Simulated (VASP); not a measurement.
# Bands of CdS along high-symmetry lines by SCAN and TB-mBJ

Greenockite (CdS) (space group P6₃mc, No. 186); a = 4.145 Å and c = 6.759 Å. The same cell and path were run with SCAN and TB-mBJ in VASP. Each set has its zero at its own valence-band top.

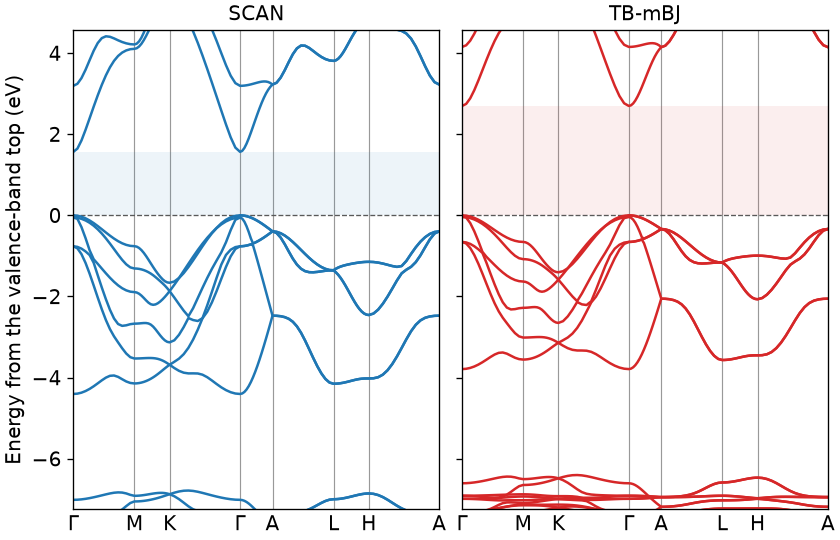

| functional | gap on the path (eV) | smallest vertical gap (eV) | valence top | conduction bottom |
| --- | --- | --- | --- | --- |
| SCAN | 1.57 | 1.57 | Γ | Γ |
| TB-mBJ | 2.70 | 2.70 | Γ | Γ |

TB-mBJ gives the widest gap on this path, 2.70 eV, and SCAN the narrowest, 1.57 eV: 1.13 eV apart. Both band edges stay at the same points. The run leaves out spin–orbit coupling, which splits some of these bands by up to a few tenths of an eV.

Unless a measurement is named, the values are calculated.

What the underlying runs cost (VASP, SCF and bands, CdS, 4 atoms, k-mesh 6×6×3, cutoff 400 eV), all on 4 MPI ranks of Intel Xeon Platinum 8559C (Emerald Rapids), shared host:

| level | wall time |
| --- | --- |
| SCAN | 2.6 min |
| TB-mBJ | 94 s |
